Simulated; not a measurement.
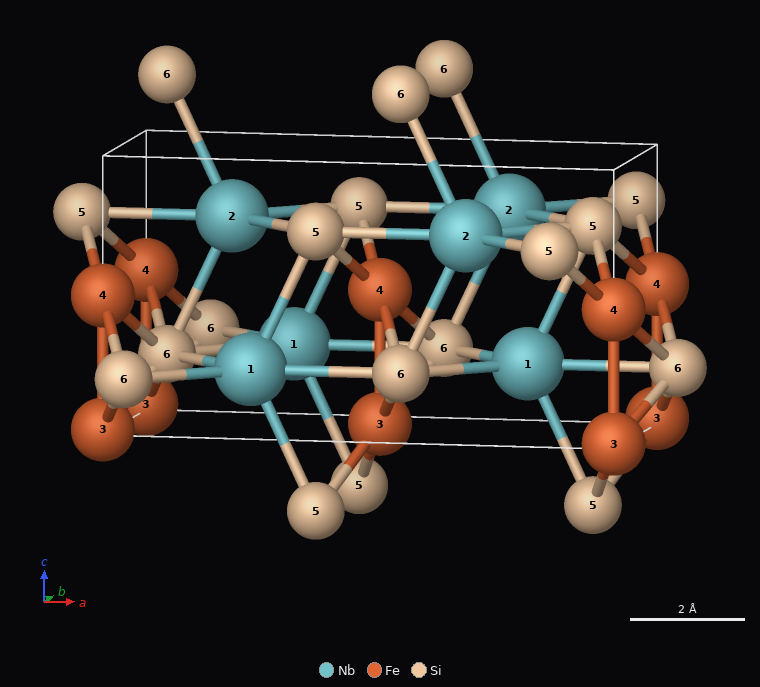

The structure as given in the input (ball-and-stick view of the cell 2 times as large as that of the calculation, set on its symmetry axes, seen slightly off an axis; bonded neighbours outside the cell are drawn too; atoms are numbered from 1 in the order of the input). An atom can appear more than once, as a periodic image.

Single-point calculation, with input and output: NbFeSi

System: NbFeSi (Cm, 6 atoms in the cell).
Method: DFT PBE, scalar-relativistic, plane waves, PAW, spin-polarised.

The structure derives from a Materials Project entry. Figures and captions count atoms from 1; the log counts them from 0 in places.

The input
```yaml
crystal:
  lattice:
    - [-3.605074, 0.0, 0.0]
    - [1.802537, -4.598847, 0.0]
    - [0.0, 0.0, 4.95402]
  atoms:
    - { symbol: Nb, position: [0.289531, 0.579062, 0.25], spin: -0.04 }
    - { symbol: Nb, position: [0.710469, 0.420938, 0.75], spin: -0.04 }
    - { symbol: Fe, position: [0.0, 0.0, 0.020185627], spin: 0.91 }
    - { symbol: Fe, position: [0.0, 0.0, 0.5], spin: 0.91 }
    - { symbol: Si, position: [0.416869, 0.833738, 0.75], spin: -0.02 }
    - { symbol: Si, position: [0.583131, 0.166262, 0.25], spin: -0.02 }
magnetization:
  spin_polarized: true
basis:
  ecutwfc: 420
  fft_grid_basis: typed
kpoints:
  mp_grid: { grid: [10, 10, 8] }
hamiltonian:
  xc: pbe
  pseudopotentials: { kind: paw }
scf:
  occupations: { method: gaussian, width: 0.05 }
output:
  forces: true
  stress: true
  eigenvalues: true
  bader: true
  write_density: true
  volumetric_format: npy
  populations: true
```

Run on 2 threads of Arm Neoverse N1, 98 GiB of memory available, shared host.

Command:
```bash
dft run input.yaml --threads 2 --pin off --max-ram 4096MiB --backend cpu --events-out ev --progress --plain --runs-dir out
```

Log
```
Engine: dft, aarch64-unknown-linux-gnu
Pseudopotentials: kind: paw
Pseudopotential: Nb, paw, valence charge 13, recommended cutoff 420 eV (normal), Nb.paw
Pseudopotential: Fe, paw, valence charge 16, recommended cutoff 420 eV (normal), Fe.paw
Pseudopotential: Si, paw, valence charge 4, recommended cutoff 420 eV (normal), Si.paw
Functional definition: PBE
  parameter kappa = 0.804
  parameter beta = 0.06672455060314922
  exchange = pbe_x(kappa = kappa, mu = beta*pi^2/3)
  correlation = pbe_c(beta = beta)
Crystal: 6 atoms, lattice volume = 82.134 Å³
Basis set: ecut = 420 eV, 1625 PW (Γ), exchange–correlation on 50×72×72 points (8 copies of the dense FFT grid, shifted against one another)
Bands: 41, of which v1, the nominal top of the filled ones, is band 33 counted from 1 (32 counted from 0)
Symmetry: 2 space group operations
Space group: Cm (ITA 8), of the structure as read, at distance tolerance 4.3e-5 Å
Magnetic group: BNS 8.32 (UNI 39), of the structure as read, at distance tolerance 4.3e-5 Å
k-points: 227 of 800 (time reversal used)
Non-local potential: Nb, projectors of the file, l = 0: 3, l = 1: 2, l = 2: 2, l = 3: 1
Non-local potential: Fe, projectors of the file, l = 0: 3, l = 1: 2, l = 2: 3, l = 3: 1
Non-local potential: Si, projectors of the file, l = 0: 2, l = 1: 2, l = 2: 2
PAW form: soft (Blöchl's): semilocal exchange-correlation on the pseudo side does not see the compensation charge
PAW one-centre angular grid: Nb, 590 points (default); XC on 64 Gauss nodes
PAW one-centre angular grid: Fe, 590 points (default); XC on 64 Gauss nodes
PAW one-centre angular grid: Si, 110 points (default); XC on 64 Gauss nodes
Initial density: superposition of atomic densities (chi_scale 0.1, normalization cell)
Starting moments: Σ|m| = 1.94 μB on 6 of 6 sites
Initial wavefunctions: pseudopotential atomic-orbital guess
Functional: x = pbe(κ = 0.804, μ = 0.2195149727645171), c = pbe(β = 0.06672455060314922)
SCF iter   1: F=—  HF=-19332.481086 eV  |F-HF|=—  |Δ(HF+E_count)|=         —  Δρ=4.89e-2 (↑4.33e-2 ↓4.89e-2)  dr2=1.01e1  dr2_m=8.86e-2  M=1.660 μB ∫|m|=2.036 μB  β_m=0.30  ethr=3.10e-3  ⟨swp⟩=6.4  Hψ=73057  notcnv=0  defer=13
Mixer restart at iter 1: flushing history
preconditioner: auto → Kerker (q_TF=auto, 2.631 Å⁻¹)  [metal: Δε(μ)=0.001 eV  Ē_g=5.501 eV  σ=0.050 eV  W_gap=0.02  n_scr=22 (ndim 8)  ℏωp=23.9 eV  f_vac=0.000  D(μ)=4.28/eV (n_scr^D=44)]
spin=Collinear: Kerker preconditioning applied to the charge; magnetization (m = ρ↑ − ρ↓) channel mixes plain (no charge-response kernel on spin).
SCF iter   2: F=—  HF=-19335.997814 eV  |F-HF|=—  |Δ(HF+E_count)|=    3.52e0  Δρ=3.29e-2 (↑3.21e-2 ↓3.29e-2)  dr2=7.28e0  dr2_m=3.89e-2  M=1.582 μB ∫|m|=1.979 μB  β_m=0.61  ethr=3.10e-3  ⟨swp⟩=3.5  Hψ=35657  notcnv=0  defer=929
SCF iter   3: F=—  HF=-19340.846607 eV  |F-HF|=—  |Δ(HF+E_count)|=    4.85e0  Δρ=2.16e-2 (↑2.16e-2 ↓1.70e-2)  dr2=1.61e0  dr2_m=2.21e-2  M=1.385 μB ∫|m|=1.802 μB  β_m=0.67  ethr=3.10e-3  ⟨swp⟩=3.8  Hψ=35176  notcnv=0  defer=929
SCF iter   4: F=—  HF=-19340.317887 eV  |F-HF|=—  |Δ(HF+E_count)|=   5.29e-1  Δρ=7.89e-3 (↑5.39e-3 ↓7.89e-3)  dr2=2.29e-1  dr2_m=3.93e-3  M=1.298 μB ∫|m|=1.742 μB  β_m=0.76  ethr=2.44e-3  ⟨swp⟩=3.3  Hψ=34236  notcnv=0  defer=711
SCF iter   5: F=—  HF=-19340.528988 eV  |F-HF|=—  |Δ(HF+E_count)|=   2.11e-1  Δρ=8.84e-3 (↑4.02e-3 ↓8.84e-3)  dr2=1.15e-1  dr2_m=5.44e-3  M=1.411 μB ∫|m|=1.841 μB  β_m=0.88  ethr=3.46e-4  ⟨swp⟩=2.0  Hψ=30351  notcnv=0  defer=711
SCF iter   6: F=—  HF=-19340.566678 eV  |F-HF|=—  |Δ(HF+E_count)|=   3.77e-2  Δρ=5.85e-3 (↑1.32e-3 ↓5.85e-3)  dr2=3.24e-2  dr2_m=7.32e-3  M=1.512 μB ∫|m|=1.952 μB  β_m=0.94  ethr=1.75e-4  ⟨swp⟩=2.0  Hψ=26593  notcnv=0  defer=709
SCF iter   7: F=—  HF=-19340.576068 eV  |F-HF|=—  |Δ(HF+E_count)|=   9.39e-3  Δρ=2.64e-3 (↑2.64e-3 ↓1.98e-3)  dr2=1.84e-2  dr2_m=2.20e-4  M=1.661 μB ∫|m|=2.130 μB  β_m=0.82  ethr=4.91e-5  ⟨swp⟩=2.2  Hψ=33943  notcnv=0  defer=705
SCF iter   8: F=—  HF=-19340.574859 eV  |F-HF|=—  |Δ(HF+E_count)|=   1.21e-3  Δρ=2.49e-3 (↑2.49e-3 ↓1.68e-3)  dr2=1.17e-2  dr2_m=1.97e-4  M=1.686 μB ∫|m|=2.158 μB  β_m=0.60  ethr=2.78e-5  ⟨swp⟩=2.0  Hψ=35291  notcnv=0  defer=702
SCF iter   9: F=—  HF=-19340.573757 eV  |F-HF|=—  |Δ(HF+E_count)|=   1.10e-3  Δρ=7.03e-4 (↑7.03e-4 ↓5.29e-4)  dr2=8.99e-4  dr2_m=1.60e-5  M=1.691 μB ∫|m|=2.161 μB  β_m=0.80  ethr=1.77e-5  ⟨swp⟩=2.0  Hψ=25771  notcnv=0  defer=702
SCF iter  10: F=—  HF=-19340.573817 eV  |F-HF|=—  |Δ(HF+E_count)|=   5.92e-5  Δρ=1.45e-4 (↑1.19e-4 ↓1.45e-4)  dr2=5.93e-5  dr2_m=2.47e-6  M=1.702 μB ∫|m|=2.173 μB  β_m=0.85  ethr=1.36e-6  ⟨swp⟩=2.0  Hψ=24781  notcnv=0  defer=702
SCF iter  11: F=—  HF=-19340.573826 eV  |F-HF|=—  |Δ(HF+E_count)|=   9.85e-6  Δρ=5.31e-5 (↑5.31e-5 ↓2.64e-5)  dr2=5.24e-6  dr2_m=2.26e-7  M=1.700 μB ∫|m|=2.171 μB  β_m=0.92  ethr=8.99e-8  ⟨swp⟩=2.0  Hψ=25642  notcnv=0  defer=702
SCF iter  12: F=—  HF=-19340.573826 eV  |F-HF|=—  |Δ(HF+E_count)|=   3.11e-8  Δρ=1.33e-5 (↑6.70e-6 ↓1.33e-5)  dr2=3.04e-7  dr2_m=2.24e-8  M=1.701 μB ∫|m|=2.171 μB  β_m=0.96  ethr=7.94e-9  ⟨swp⟩=2.0  Hψ=23664  notcnv=0  defer=702
SCF iter  13: F=—  HF=-19340.573826 eV  |F-HF|=—  |Δ(HF+E_count)|=   6.59e-8  Δρ=7.70e-6 (↑4.69e-6 ↓7.70e-6)  dr2=9.77e-8  dr2_m=1.34e-8  M=1.701 μB ∫|m|=2.171 μB  β_m=0.98  ethr=4.60e-10  ⟨swp⟩=2.0  Hψ=26224  notcnv=0  defer=702
SCF iter  14: F=—  HF=-19340.573826 eV  |F-HF|=—  |Δ(HF+E_count)|=   7.72e-9  Δρ=3.29e-6 (↑3.29e-6 ↓2.77e-6)  dr2=2.85e-8  dr2_m=1.78e-10  M=1.701 μB ∫|m|=2.171 μB  β_m=0.92  ethr=1.48e-10  ⟨swp⟩=2.0  Hψ=23701  notcnv=0  defer=702
SCF iter  15: F=-19340.573826 eV  HF=-19340.573826 eV  |F-HF|=4.08e-8  |Δ(HF+E_count)|=   4.14e-9  Δρ=3.79e-6 (↑2.52e-6 ↓3.79e-6)  dr2=4.14e-8  dr2_m=3.58e-10  M=1.701 μB ∫|m|=2.171 μB  ethr=4.31e-11  ⟨swp⟩=9.1  Hψ=69329  notcnv=0
SCF 1 converged in 15 iterations: F = -19340.573826 eV  dr2 = 4.14e-8
  greatest PAW one-centre occupation: 1.000 electrons in one spin orbital (limit 2), on the Fe atom at site 2 (counted from 0), in its partial waves of l = 1
```

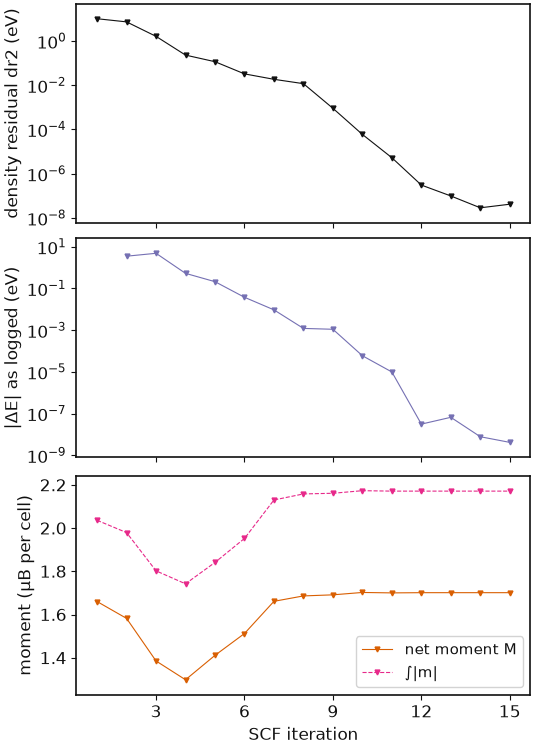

Convergence of the self-consistent field: density residual dr2, size of the energy change and magnetic moment against the SCF iteration. The residual falls almost steadily, with no more than small rises. The net moment starts and ends at 1.7 μB per cell.

```
SCF converged after 15 iterations
Magnetization: 1.7010 μB (33.8505 up, 32.1495 down)
Absolute magnetization: 2.1732 μB (∫|ρ↑−ρ↓|, with the PAW one-centre terms)
Spin contamination: 0.0905 ħ² per cell (⟨S²⟩ above its minimum at these occupations)
Per-site moments (μB) at R_I (Å): [(-0.023698184340277973, 1.079858312662518), (-0.062243245883153636, 1.079858312662518), (0.9256615013540791, 0.9342890132423336), (0.9187114775547844, 0.9556894218293015), (-0.01924593900881496, 0.9556894218293015), (-0.015484170075332678, 0.9342890132423336)]
Free energy (F): -19340.573826 eV
Harris-Foulkes:  -19340.573826 eV  (|F-HF|=4.08e-8)
Internal energy: -19340.568485 eV  (E = F + TS)
E sigma→0 (E₀):  -19340.571156 eV
Entropy (-TS):   -0.005342 eV (-0.890 meV/atom)
Fermi energy:    16.756884 eV
--- Per-component energies (eV) ---
  E_band       = -577.706160
  E_kinetic    = 1585.445569
  E_local      = -6920.273058  (includes V_loc(G=0)·N_el)
  E_nonlocal   = 716.485357
  E_hartree    = 2841.781281
  E_xc         = -704.486637
  E_vxc        = -832.780689  (∫ρ·V_xc dr)
  E_paw        = -9899.980063  (= ΣΔE_a)
  E_vpaw       = -810.160927  (= ΣTr[D̂ρ^β])
  E_aug_tail   = 0.001766  (compensation charges beyond the density's cutoff)
  E_ewald      = -6959.542701
  E_smearing   = -0.005342  (= −TS)
  E_closure    = -0.000000  (closes the sum)
  Σ components = -19340.573826   (vs F -19340.573826, Δ=0.00e0)
--- Forces (eV/Å), atoms counted from 1 ---
  atom   1  Nb     0.00000000     0.02467603     0.13948512
  atom   2  Nb     0.00000000    -0.04025688     0.10500113
  atom   3  Fe    -0.00000000     0.30900596    -1.34199925
  atom   4  Fe     0.00000000     0.08720281     0.62326732
  atom   5  Si     0.00000000    -0.00927687     0.21756890
  atom   6  Si    -0.00000000    -0.37135059     0.25666072
  max |Σ_I F_I| component: 1.61e-5 eV/Å
--- Stress (GPa, compression-positive) ---
        1.429146       0.000000      -0.000000
        0.000000      -0.222564      -0.021827
       -0.000000      -0.021829      -2.229245
  P = ⅓ Tr σ = -0.3409 GPa (-3.409 kbar)
--- Band table (eV; the first three rows and the last of 454) ---
  k-point 0 ↑: bands = ["-70.5964", "-70.5593", "-38.2148", "-38.1456", "-37.0358", "-36.7474", "-36.5883", "-36.5537", "-36.5124", "-36.4780", "-14.4607", "-14.3255", "-14.2896", "-14.2863", "-14.0901", "-14.0107", "5.4867", "9.1694", "11.3442", "11.8622", "12.4188", "13.2786", "13.5779", "13.9645", "14.1700", "14.3748", "14.4255", "14.7547", "14.9459", "15.4041", "15.8566", "15.9606", "15.9691", "17.1416", "17.7243", "18.1442", "18.2776", "18.3046", "19.8277", "20.1700", "20.2152"]
  k-point 1 ↑: bands = ["-70.5953", "-70.5604", "-38.2123", "-38.1481", "-37.0265", "-36.7567", "-36.5873", "-36.5548", "-36.5114", "-36.4791", "-14.4517", "-14.3168", "-14.2911", "-14.2821", "-14.0978", "-14.0251", "5.5834", "8.8956", "11.5455", "11.9461", "12.4589", "13.3133", "13.6079", "13.9422", "14.0197", "14.3924", "14.6156", "14.7670", "14.8399", "15.2718", "15.9039", "15.9859", "16.0140", "17.2106", "17.5473", "17.9878", "18.0929", "18.3691", "19.8652", "20.1319", "20.3518"]
  k-point 2 ↑: bands = ["-70.5925", "-70.5632", "-38.2055", "-38.1549", "-37.0010", "-36.7827", "-36.5846", "-36.5577", "-36.5086", "-36.4819", "-14.4273", "-14.3072", "-14.2888", "-14.2609", "-14.1196", "-14.0653", "5.8666", "8.2845", "11.9832", "12.1877", "12.5743", "13.3539", "13.6340", "13.7415", "13.9386", "14.4150", "14.7406", "14.7626", "14.8281", "15.0145", "16.0037", "16.0384", "16.0923", "17.1667", "17.4589", "17.4931", "17.8078", "18.5392", "19.7589", "20.0322", "20.7097"]
  k-point 226 ↓: bands = ["-69.5208", "-69.4848", "-38.2284", "-38.1811", "-35.8913", "-35.6462", "-35.5879", "-35.5541", "-35.5117", "-35.4401", "-14.4069", "-14.4019", "-14.3383", "-14.3039", "-14.2111", "-14.1955", "7.5838", "9.0892", "10.3845", "12.1085", "13.0401", "13.4855", "13.7719", "14.0680", "14.2737", "14.3705", "14.8435", "15.0924", "15.5796", "15.7691", "15.9785", "16.3905", "16.7523", "17.2331", "17.7772", "18.3833", "18.6495", "18.9346", "19.3598", "19.7632", "20.6234"]
--- Löwdin populations: 6 sites ---
  site symbol       q [e]    m [muB]
     0     Nb     12.8967    -0.0414
     1     Nb     12.8976    -0.1027
     2     Fe     15.6331     0.9668
     3     Fe     15.6328     0.9532
     4     Si      4.1776    -0.0331
     5     Si      4.1491    -0.0265
  spilling = 0.009290 (of n_electrons = 66.000000)
--- Bader charges: 6 sites ---
  site symbol  charge [e]  shift [e]    m [muB]
     0     Nb      0.9774     0.0006    -0.0396
     1     Nb      0.9656     0.0006    -0.0913
     2     Fe     -0.4332     0.0004     0.9610
     3     Fe     -0.4171     0.0002     0.9470
     4     Si     -0.6017     0.0011    -0.0412
     5     Si     -0.4910     0.0004    -0.0349
  estimated error of the sums over rays = 9.3e-4 e
```

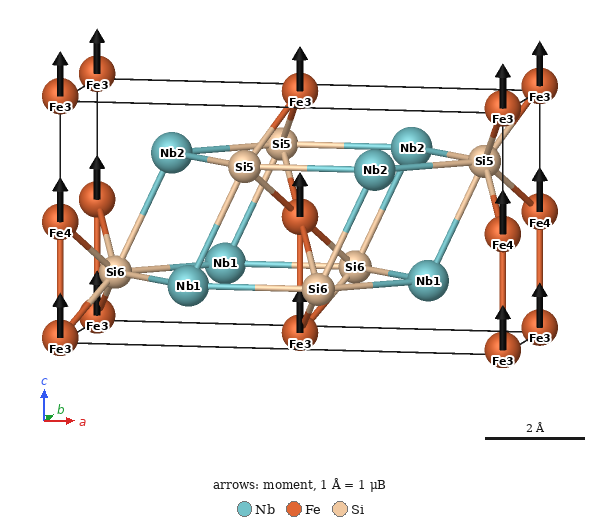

Magnetic moments of the sites as black arrows (ball-and-stick view of the cell 2 times as large as that of the calculation, set on its symmetry axes, seen slightly off an axis; atoms are numbered from 1 in the order of the input); small moments hardly show. The run is collinear, so the axis drawn is arbitrary. Site moments: Fe3 (0.93 μB); Fe4 (0.92 μB); Nb2 (−0.06 μB). They are counted near the atoms and needn't add up to the moment of the cell.

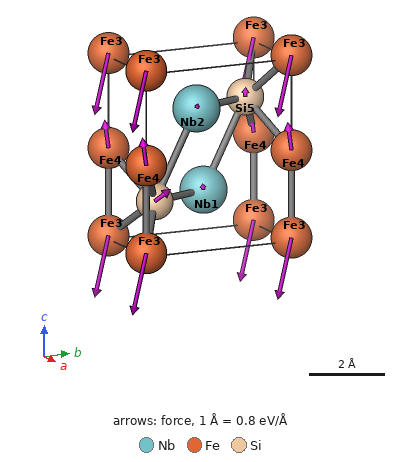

Forces on the atoms as pink arrows (ball-and-stick view of the cell of the calculation, seen slightly off an axis; atoms are numbered from 1 in the order of the input). The largest act on Fe3 (1.38 eV/Å); Fe4 (0.63 eV/Å); Si6 (0.45 eV/Å). The geometry is not a stationary point of this energy.

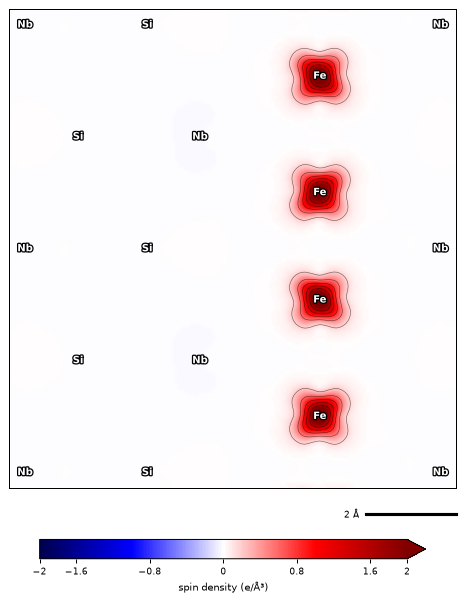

Spin density on the (010) plane of the conventional cell. The section cuts through Nb, Fe and Si sites. The cell of the calculation (6 atoms) carries 1.7 μB net. Core electrons are frozen (PAW), so the fields are smoothed inside the atomic spheres.

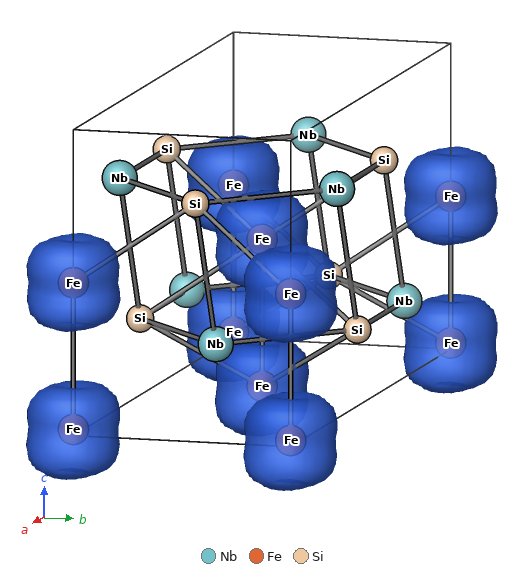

Isosurface of the magnetisation density (up minus down) at +0.08 e/Å³ (blue), seen slightly off an axis. Sticks mark near contacts. The outline is the cell set on symmetry axes. The cell of the calculation (6 atoms) carries 1.7 μB net.

Key numbers

| quantity | value |
| --- | --- |
| outcome | converged |
| space group (tolerance 0.01 Å) | Cm (8) |
| electrons treated | 66 |
| free energy | −19340.5738 eV |
| Fermi energy | 16.757 eV |
| gap on the k-point mesh | none (metallic) |
| net moment of the cell | 1.70 μB |
| integrated absolute moment | 2.17 μB |
| pressure | −0.34 GPa |
| largest force (length of the vector) | 1.377 eV/Å |
| wall time | 5.7 min (CPU time 11 min) |
| peak memory | 1.2 GiB |
